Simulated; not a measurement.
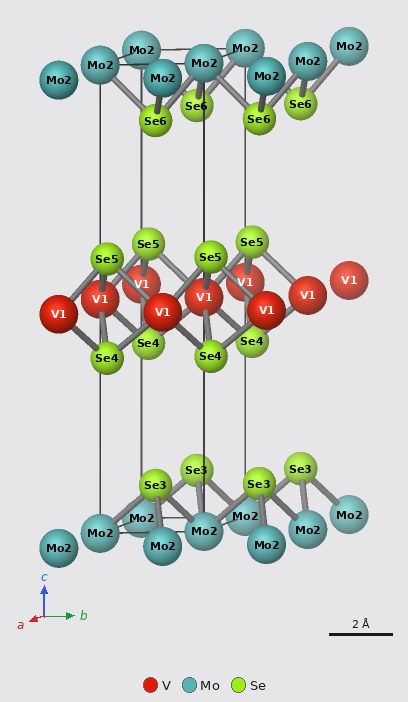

The structure as given in the input (ball-and-stick view of the cell of the calculation, repeated 2 × 2 × 1, seen slightly off an axis; atoms are numbered from 1 in the order of the input).

**Geometry relaxation, with input and output: VMoSe4 (part 1 of 2)**

VMoSe4 (P-6m2, 6 atoms in the cell), computed with DFT PBE, scalar-relativistic, plane waves, PAW, spin-polarised.

The structure was made by a generator, so it may or may not be a known phase. Figures and captions count atoms from 1; the log counts them from 0 in places.

Input file:
```yaml
crystal:
  lattice:
    - [3.3296397771, 0.0, 0.0]
    - [-1.6648198886, 2.8835526324, 0.0]
    - [0.0, 0.0, 15.0978129326]
  atoms:
    - { symbol: V, position: [0.0, 0.0, 0.5], spin: -1.0 }
    - { symbol: Mo, position: [0.0, 0.0, 0.0] }
    - { symbol: Se, position: [0.3333333333, 0.6666666667, 0.1103353608] }
    - { symbol: Se, position: [0.6666666667, 0.3333333333, 0.3939585664] }
    - { symbol: Se, position: [0.6666666667, 0.3333333333, 0.6060414336] }
    - { symbol: Se, position: [0.3333333333, 0.6666666667, 0.8896646392] }
basis:
  ecutwfc: 420
kpoints:
  mp_grid: { grid: [12, 12, 4] }
hamiltonian:
  xc: pbe
scf:
  occupations: { method: gaussian, width: 0.1 }
output:
  forces: true
  stress: true
  eigenvalues: true
  populations: true
magnetization:
  spin_polarized: true
relax:
  adjacent_minimum: "off"
  f_tol: 0.001
  max_steps: 60
  cell: { stress_tol: 0.01 }
```

Launched with:
```bash
dft run input.yaml --threads 1 --pin off --max-ram 2560MiB --backend cpu --events-out ev --progress --plain --runs-dir out
```

The program's output:
```
Engine: dft, x86_64-unknown-linux-gnu
Pseudopotentials: kind: paw
Pseudopotential: V, paw, valence charge 13, recommended cutoff 420 eV (normal), V.paw
Pseudopotential: Mo, paw, valence charge 14, recommended cutoff 420 eV (normal), Mo.paw
Pseudopotential: Se, paw, valence charge 16, recommended cutoff 420 eV (normal), Se.paw
Functional definition: PBE
  parameter kappa = 0.804
  parameter beta = 0.06672455060314922
  exchange = pbe_x(kappa = kappa, mu = beta*pi^2/3)
  correlation = pbe_c(beta = beta)
Crystal: 6 atoms, lattice volume = 144.957 Å³
Basis set: ecut = 420 eV, 2859 PW (Γ), exchange–correlation on 48×48×216 points (8 copies of the dense FFT grid, shifted against one another)
Bands: 56, of which v1, the nominal top of the filled ones, is band 46 counted from 1 (45 counted from 0)
Symmetry: 12 space group operations
Space group: P-6m2 (ITA 187), of the structure as read, at distance tolerance 5.3e-5 Å
Magnetic group: BNS 187.209 (UNI 1439), of the structure as read, at distance tolerance 5.3e-5 Å
k-points: 57 of 576 (time reversal used)
Non-local potential: V, projectors of the file, l = 0: 3, l = 1: 2, l = 2: 3, l = 3: 1
Non-local potential: Mo, projectors of the file, l = 0: 3, l = 1: 2, l = 2: 2, l = 3: 1
Non-local potential: Se, projectors of the file, l = 0: 2, l = 1: 2, l = 2: 3, l = 3: 1
PAW form: soft (Blöchl's): semilocal exchange-correlation on the pseudo side does not see the compensation charge
PAW one-centre angular grid: V, 590 points (default); XC on 64 Gauss nodes
PAW one-centre angular grid: Mo, 590 points (default); XC on 64 Gauss nodes
PAW one-centre angular grid: Se, 590 points (default); XC on 64 Gauss nodes
Starting moments: Σ|m| = 1 μB on 1 of 6 sites
Initial wavefunctions: pseudopotential atomic-orbital guess
Functional: x = pbe(κ = 0.804, μ = 0.2195149727645171), c = pbe(β = 0.06672455060314922)
SCF iter   1: F=—  HF=-29750.834113 eV  |F-HF|=—  |Δ(HF+E_count)|=         —  Δρ=4.58e-2 (↑4.58e-2 ↓3.96e-2)  dr2=6.78e1  dr2_m=6.26e-2  M=-0.364 μB ∫|m|=0.952 μB  β_m=0.30  ethr=3.10e-3  ⟨swp⟩=6.3  Hψ=23265  notcnv=0  defer=29
Mixer restart at iter 1: flushing history
preconditioner: auto → none  [metal: Δε(μ)=0.022 eV  Ē_g=8.422 eV  σ=0.100 eV  W_gap=0.12  n_scr=54 (ndim 8)  ℏωp=18.2 eV  f_vac=0.191  D(μ)=5.24/eV (n_scr^D=54)  sad-step TF]
SCF iter   2: F=—  HF=-29750.179183 eV  |F-HF|=—  |Δ(HF+E_count)|=   6.55e-1  Δρ=2.58e-2 (↑2.58e-2 ↓1.86e-2)  dr2=2.29e1  dr2_m=7.95e-2  M=-0.259 μB ∫|m|=0.833 μB  β_m=0.35  ethr=3.10e-3  ⟨swp⟩=2.8  Hψ=10833  notcnv=0  defer=224
SCF iter   3: F=—  HF=-29749.876894 eV  |F-HF|=—  |Δ(HF+E_count)|=   3.02e-1  Δρ=2.92e-2 (↑2.04e-2 ↓2.92e-2)  dr2=3.68e1  dr2_m=4.12e-2  M=-0.293 μB ∫|m|=0.716 μB  β_m=0.29  ethr=3.10e-3  ⟨swp⟩=3.4  Hψ=11214  notcnv=0  defer=542
SCF iter   4: F=—  HF=-29749.038181 eV  |F-HF|=—  |Δ(HF+E_count)|=   8.39e-1  Δρ=1.01e-2 (↑1.01e-2 ↓9.93e-3)  dr2=1.83e0  dr2_m=8.84e-3  M=-0.664 μB ∫|m|=0.839 μB  β_m=0.27  ethr=3.10e-3  ⟨swp⟩=3.0  Hψ=9434  notcnv=0  defer=227
SCF iter   5: F=—  HF=-29748.922015 eV  |F-HF|=—  |Δ(HF+E_count)|=   1.16e-1  Δρ=6.19e-3 (↑6.19e-3 ↓4.85e-3)  dr2=2.39e-1  dr2_m=9.24e-3  M=-0.722 μB ∫|m|=0.859 μB  β_m=0.26  ethr=2.01e-3  ⟨swp⟩=2.0  Hψ=8720  notcnv=0  defer=228
SCF iter   6: F=—  HF=-29748.938461 eV  |F-HF|=—  |Δ(HF+E_count)|=         —  Δρ=7.78e-3 (↑7.78e-3 ↓5.83e-3)  dr2=6.51e-2  dr2_m=5.02e-2  M=-0.921 μB ∫|m|=1.138 μB  β_m=0.26  ethr=2.63e-4  ⟨swp⟩=2.0  Hψ=8091  notcnv=0  defer=228
SCF iter   7: F=—  HF=-29748.940725 eV  |F-HF|=—  |Δ(HF+E_count)|=   2.26e-3  Δρ=6.47e-3 (↑6.47e-3 ↓4.19e-3)  dr2=4.01e-2  dr2_m=3.22e-2  M=-0.947 μB ∫|m|=1.173 μB  β_m=0.60  ethr=7.15e-5  ⟨swp⟩=1.7  Hψ=6712  notcnv=0  defer=228
SCF iter   8: F=—  HF=-29748.949010 eV  |F-HF|=—  |Δ(HF+E_count)|=   8.28e-3  Δρ=2.25e-3 (↑1.51e-3 ↓2.25e-3)  dr2=2.24e-2  dr2_m=3.35e-3  M=-0.989 μB ∫|m|=1.270 μB  β_m=0.50  ethr=4.41e-5  ⟨swp⟩=2.0  Hψ=9958  notcnv=0  defer=228
SCF iter   9: F=—  HF=-29748.945948 eV  |F-HF|=—  |Δ(HF+E_count)|=   3.06e-3  Δρ=4.77e-4 (↑4.77e-4 ↓4.15e-4)  dr2=9.01e-3  dr2_m=7.74e-5  M=-0.992 μB ∫|m|=1.285 μB  β_m=0.55  ethr=2.46e-5  ⟨swp⟩=2.0  Hψ=8090  notcnv=0  defer=228
SCF iter  10: F=—  HF=-29748.944999 eV  |F-HF|=—  |Δ(HF+E_count)|=   9.49e-4  Δρ=2.41e-4 (↑1.61e-4 ↓2.41e-4)  dr2=4.09e-3  dr2_m=1.09e-5  M=-0.992 μB ∫|m|=1.293 μB  β_m=0.67  ethr=9.90e-6  ⟨swp⟩=1.0  Hψ=6542  notcnv=0  defer=228
SCF iter  11: F=—  HF=-29748.944222 eV  |F-HF|=—  |Δ(HF+E_count)|=         —  Δρ=1.68e-4 (↑1.28e-4 ↓1.68e-4)  dr2=1.74e-3  dr2_m=3.58e-6  M=-0.992 μB ∫|m|=1.298 μB  β_m=0.67  ethr=4.49e-6  ⟨swp⟩=1.2  Hψ=6466  notcnv=0  defer=228
SCF iter  12: F=—  HF=-29748.944011 eV  |F-HF|=—  |Δ(HF+E_count)|=   2.11e-4  Δρ=1.02e-4 (↑6.77e-5 ↓1.02e-4)  dr2=5.95e-4  dr2_m=1.91e-6  M=-0.991 μB ∫|m|=1.298 μB  β_m=0.83  ethr=1.91e-6  ⟨swp⟩=1.1  Hψ=6417  notcnv=0  defer=228
SCF iter  13: F=—  HF=-29748.943928 eV  |F-HF|=—  |Δ(HF+E_count)|=   8.38e-5  Δρ=5.15e-5 (↑2.30e-5 ↓5.15e-5)  dr2=4.31e-5  dr2_m=1.19e-6  M=-0.989 μB ∫|m|=1.296 μB  β_m=0.71  ethr=6.54e-7  ⟨swp⟩=1.6  Hψ=6545  notcnv=0  defer=228
SCF iter  14: F=—  HF=-29748.943922 eV  |F-HF|=—  |Δ(HF+E_count)|=   5.05e-6  Δρ=3.22e-5 (↑3.22e-5 ↓1.78e-5)  dr2=2.43e-5  dr2_m=4.51e-7  M=-0.988 μB ∫|m|=1.295 μB  β_m=0.52  ethr=4.74e-8  ⟨swp⟩=2.0  Hψ=7697  notcnv=0  defer=228
SCF iter  15: F=—  HF=-29748.943920 eV  |F-HF|=—  |Δ(HF+E_count)|=   2.78e-6  Δρ=6.69e-6 (↑6.69e-6 ↓3.97e-6)  dr2=4.87e-7  dr2_m=2.69e-8  M=-0.988 μB ∫|m|=1.295 μB  β_m=0.55  ethr=2.67e-8  ⟨swp⟩=1.7  Hψ=6590  notcnv=0  defer=228
SCF iter  16: F=—  HF=-29748.943920 eV  |F-HF|=—  |Δ(HF+E_count)|=   8.20e-8  Δρ=3.31e-6 (↑1.45e-6 ↓3.31e-6)  dr2=3.61e-8  dr2_m=4.14e-9  M=-0.988 μB ∫|m|=1.295 μB  β_m=0.48  ethr=5.35e-10  ⟨swp⟩=2.0  Hψ=7895  notcnv=0  defer=228
SCF iter  17: F=-29748.943920 eV  HF=-29748.943920 eV  |F-HF|=1.82e-9  |Δ(HF+E_count)|=  3.64e-11  Δρ=9.09e-7 (↑9.09e-7 ↓8.97e-7)  dr2=3.61e-9  dr2_m=6.62e-10  M=-0.988 μB ∫|m|=1.295 μB  ethr=3.96e-11  ⟨swp⟩=9.7  Hψ=24779  notcnv=0
SCF 1 converged in 17 iterations: F = -29748.943920 eV  dr2 = 3.61e-9
  greatest PAW one-centre occupation: 1.000 electrons in one spin orbital (limit 2), on the Se atom at site 5 (counted from 0), in its partial waves of l = 2
relax step   1: F+E_penalty+E_count = -29748.94391961 eV  Δ(F+E_penalty+E_count) = +0.000e0 eV  max|allowed force component| = 4.823e-3 eV/Å  Δτ_max = 0.0000 Å  P = -0.017 GPa  Ω = 144.957 Å³  (17 SCF iters, dr2 threshold 1.00e-7 eV, accepted)
Crystal: 6 atoms, lattice volume = 144.918 Å³
Initial density: handed on by an earlier stage of this run
Starting moments: Σ|m| = 1 μB on 1 of 6 sites; this step starts from the density that it was given
Initial wavefunctions: those handed on with the density
iter 1 solved again at ethr=2.90e-9 eV; its pass at ethr=3.10e-3 eV (dr2=2.64e-6 eV) is discarded
SCF iter   1: F=—  HF=-29748.943924 eV  |F-HF|=—  |Δ(HF+E_count)|=         —  Δρ=2.88e-5 (↑2.03e-5 ↓2.88e-5)  dr2=2.46e-6  dr2_m=5.18e-7  M=-0.988 μB ∫|m|=1.294 μB  β_m=0.65  ethr=2.90e-9  ⟨swp⟩=3.0  Hψ=27548  notcnv=0
preconditioner: auto → Resta (q_TF=auto, 2.525 Å⁻¹)  ε∞=6.2  [insulator: Δε(μ)=0.117 eV  Ē_g=8.004 eV  σ=0.100 eV  W_gap=0.58  n_scr=54 (ndim 8)  ℏωp=18.2 eV  f_vac=0.211  D(μ)=0.41/eV (n_scr^D=2)  ε∞_Penn≈6.2]
spin=Collinear: Resta preconditioning applied to the charge; magnetization (m = ρ↑ − ρ↓) channel mixes plain (no charge-response kernel on spin).
SCF iter   2: F=—  HF=-29748.943925 eV  |F-HF|=—  |Δ(HF+E_count)|=   1.09e-6  Δρ=1.06e-5 (↑1.06e-5 ↓6.12e-6)  dr2=9.99e-7  dr2_m=2.81e-8  M=-0.988 μB ∫|m|=1.294 μB  β_m=0.57  ethr=2.70e-9  ⟨swp⟩=2.0  Hψ=7654  notcnv=0
SCF iter   3: F=—  HF=-29748.943926 eV  |F-HF|=—  |Δ(HF+E_count)|=   6.05e-7  Δρ=5.81e-6 (↑5.81e-6 ↓3.94e-6)  dr2=5.99e-7  dr2_m=3.82e-9  M=-0.988 μB ∫|m|=1.294 μB  β_m=0.79  ethr=1.10e-9  ⟨swp⟩=2.0  Hψ=7783  notcnv=0
SCF iter   4: F=—  HF=-29748.943926 eV  |F-HF|=—  |Δ(HF+E_count)|=   2.71e-7  Δρ=4.73e-6 (↑4.36e-6 ↓4.73e-6)  dr2=3.65e-7  dr2_m=6.42e-10  M=-0.988 μB ∫|m|=1.294 μB  β_m=0.78  ethr=6.58e-10  ⟨swp⟩=2.0  Hψ=8938  notcnv=0
SCF iter   5: F=—  HF=-29748.943926 eV  |F-HF|=—  |Δ(HF+E_count)|=   3.83e-8  Δρ=1.64e-6 (↑1.17e-6 ↓1.64e-6)  dr2=1.81e-8  dr2_m=3.41e-10  M=-0.988 μB ∫|m|=1.294 μB  β_m=0.79  ethr=4.02e-10  ⟨swp⟩=2.0  Hψ=7734  notcnv=0
SCF iter   6: F=—  HF=-29748.943926 eV  |F-HF|=—  |Δ(HF+E_count)|=   5.72e-9  Δρ=9.97e-7 (↑6.15e-7 ↓9.97e-7)  dr2=5.23e-9  dr2_m=8.63e-11  M=-0.988 μB ∫|m|=1.294 μB  β_m=0.82  ethr=1.99e-11  ⟨swp⟩=2.1  Hψ=11595  notcnv=0
SCF iter   7: F=—  HF=-29748.943926 eV  |F-HF|=—  |Δ(HF+E_count)|=   5.22e-9  Δρ=6.00e-7 (↑3.76e-7 ↓6.00e-7)  dr2=2.15e-9  dr2_m=2.21e-11  M=-0.988 μB ∫|m|=1.294 μB  β_m=0.91  ethr=5.75e-12  ⟨swp⟩=2.0  Hψ=8969  notcnv=0
SCF iter   8: F=—  HF=-29748.943926 eV  |F-HF|=—  |Δ(HF+E_count)|=   1.78e-9  Δρ=9.31e-8 (↑8.33e-8 ↓9.31e-8)  dr2=1.23e-10  dr2_m=5.80e-13  M=-0.988 μB ∫|m|=1.294 μB  β_m=0.85  ethr=2.36e-12  ⟨swp⟩=2.1  Hψ=11557  notcnv=0
SCF iter   9: F=-29748.943926 eV  HF=-29748.943926 eV  |F-HF|=3.64e-10  |Δ(HF+E_count)|=  5.09e-11  Δρ=2.09e-7 (↑1.70e-7 ↓2.09e-7)  dr2=4.15e-10  dr2_m=6.38e-13  M=-0.988 μB ∫|m|=1.294 μB  ethr=1.00e-12  ⟨swp⟩=2.1  Hψ=19016  notcnv=0
SCF 2 converged in 9 iterations: F = -29748.943926 eV  dr2 = 4.15e-10
  greatest PAW one-centre occupation: 1.000 electrons in one spin orbital (limit 2), on the Se atom at site 2 (counted from 0), in its partial waves of l = 2
relax step   2: F+E_penalty+E_count = -29748.94392624 eV  Δ(F+E_penalty+E_count) = -6.633e-6 eV  max|allowed force component| = 2.135e-3 eV/Å  Δτ_max = 0.0004 Å  P = +0.006 GPa  Ω = 144.918 Å³  energy of the carried Pulay correction = +4.808e-6 eV  (9 SCF iters, dr2 threshold 1.45e-9 eV, accepted)
Crystal: 6 atoms, lattice volume = 144.947 Å³
iter 1 solved again at ethr=3.04e-9 eV; its pass at ethr=3.10e-3 eV (dr2=2.77e-6 eV) is discarded
SCF iter   1: F=—  HF=-29748.943924 eV  |F-HF|=—  |Δ(HF+E_count)|=         —  Δρ=1.39e-5 (↑1.37e-5 ↓1.39e-5)  dr2=2.69e-6  dr2_m=7.93e-8  M=-0.988 μB ∫|m|=1.294 μB  β_m=0.65  ethr=3.04e-9  ⟨swp⟩=2.0  Hψ=23696  notcnv=0
preconditioner: auto → Resta (q_TF=auto, 2.525 Å⁻¹)  ε∞=6.2  [insulator: Δε(μ)=0.119 eV  Ē_g=8.003 eV  σ=0.100 eV  W_gap=0.58  n_scr=54 (ndim 8)  ℏωp=18.2 eV  f_vac=0.211  D(μ)=0.41/eV (n_scr^D=2)  ε∞_Penn≈6.2]
spin=Collinear: Resta preconditioning applied to the charge; magnetization (m = ρ↑ − ρ↓) channel mixes plain (no charge-response kernel on spin).
SCF iter   2: F=—  HF=-29748.943924 eV  |F-HF|=—  |Δ(HF+E_count)|=   2.83e-7  Δρ=6.65e-6 (↑6.63e-6 ↓6.65e-6)  dr2=8.53e-7  dr2_m=9.53e-10  M=-0.988 μB ∫|m|=1.294 μB  β_m=0.48  ethr=2.95e-9  ⟨swp⟩=2.0  Hψ=7637  notcnv=0
SCF iter   3: F=—  HF=-29748.943924 eV  |F-HF|=—  |Δ(HF+E_count)|=   6.75e-8  Δρ=3.59e-6 (↑3.59e-6 ↓3.36e-6)  dr2=2.90e-7  dr2_m=7.32e-10  M=-0.988 μB ∫|m|=1.294 μB  β_m=0.49  ethr=9.37e-10  ⟨swp⟩=2.0  Hψ=7426  notcnv=0
SCF iter   4: F=—  HF=-29748.943924 eV  |F-HF|=—  |Δ(HF+E_count)|=   2.16e-8  Δρ=1.89e-6 (↑1.42e-6 ↓1.89e-6)  dr2=2.64e-8  dr2_m=1.09e-9  M=-0.988 μB ∫|m|=1.294 μB  β_m=0.74  ethr=3.19e-10  ⟨swp⟩=2.0  Hψ=7680  notcnv=0
SCF iter   5: F=—  HF=-29748.943924 eV  |F-HF|=—  |Δ(HF+E_count)|=   3.96e-9  Δρ=3.82e-7 (↑3.82e-7 ↓3.45e-7)  dr2=2.27e-9  dr2_m=2.41e-11  M=-0.988 μB ∫|m|=1.294 μB  β_m=0.77  ethr=2.90e-11  ⟨swp⟩=2.0  Hψ=8264  notcnv=0
SCF iter   6: F=—  HF=-29748.943924 eV  |F-HF|=—  |Δ(HF+E_count)|=  8.59e-10  Δρ=2.60e-7 (↑2.60e-7 ↓2.46e-7)  dr2=9.75e-10  dr2_m=6.79e-13  M=-0.988 μB ∫|m|=1.294 μB  β_m=0.89  ethr=2.49e-12  ⟨swp⟩=2.0  Hψ=10095  notcnv=0
SCF iter   7: F=—  HF=-29748.943924 eV  |F-HF|=—  |Δ(HF+E_count)|=  7.02e-10  Δρ=9.07e-8 (↑8.94e-8 ↓9.07e-8)  dr2=9.70e-11  dr2_m=1.38e-13  M=-0.988 μB ∫|m|=1.294 μB  β_m=0.94  ethr=1.07e-12  ⟨swp⟩=2.0  Hψ=10174  notcnv=0
SCF iter   8: F=—  HF=-29748.943924 eV  |F-HF|=—  |Δ(HF+E_count)|=  7.28e-12  Δρ=8.11e-8 (↑5.03e-8 ↓8.11e-8)  dr2=2.76e-11  dr2_m=5.19e-13  M=-0.988 μB ∫|m|=1.294 μB  β_m=0.88  ethr=1.00e-12  ⟨swp⟩=2.1  Hψ=7467  notcnv=0
SCF iter   9: F=—  HF=-29748.943924 eV  |F-HF|=—  |Δ(HF+E_count)|=  5.82e-11  Δρ=1.69e-7 (↑1.41e-7 ↓1.69e-7)  dr2=2.96e-10  dr2_m=3.42e-13  M=-0.988 μB ∫|m|=1.294 μB  β_m=0.94  ethr=1.00e-12  ⟨swp⟩=1.1  Hψ=6399  notcnv=0
SCF iter  10: F=-29748.943924 eV  HF=-29748.943924 eV  |F-HF|=8.73e-11  |Δ(HF+E_count)|=  7.28e-12  Δρ=8.56e-8 (↑7.11e-8 ↓8.56e-8)  dr2=7.20e-11  dr2_m=8.75e-14  M=-0.988 μB ∫|m|=1.294 μB  ethr=1.00e-12  ⟨swp⟩=2.0  Hψ=17700  notcnv=0
SCF 3 converged in 10 iterations: F = -29748.943924 eV  dr2 = 7.20e-11
relax step   3: F+E_penalty+E_count = -29748.94392383 eV  Δ(F+E_penalty+E_count) = +2.418e-6 eV  max|allowed force component| = 9.277e-4 eV/Å  Δτ_max = 0.0003 Å  P = +0.002 GPa  Ω = 144.947 Å³  energy of the carried Pulay correction = +1.278e-6 eV  (10 SCF iters, dr2 threshold 2.85e-10 eV, accepted)
Initial wavefunctions: pseudopotential atomic-orbital guess (no wavefunctions were taken with the density)
iter 1 solved again at ethr=8.28e-8 eV; its pass at ethr=3.10e-3 eV (dr2=7.54e-5 eV) is discarded
```

The PBE cell relaxation behind this (6 atoms in its input) took 3.9 min of wall time on one thread of Intel Xeon 6975P-C (Granite Rapids), with a peak memory of 0.95 GiB. The host was shared with other jobs. The program was a development build.
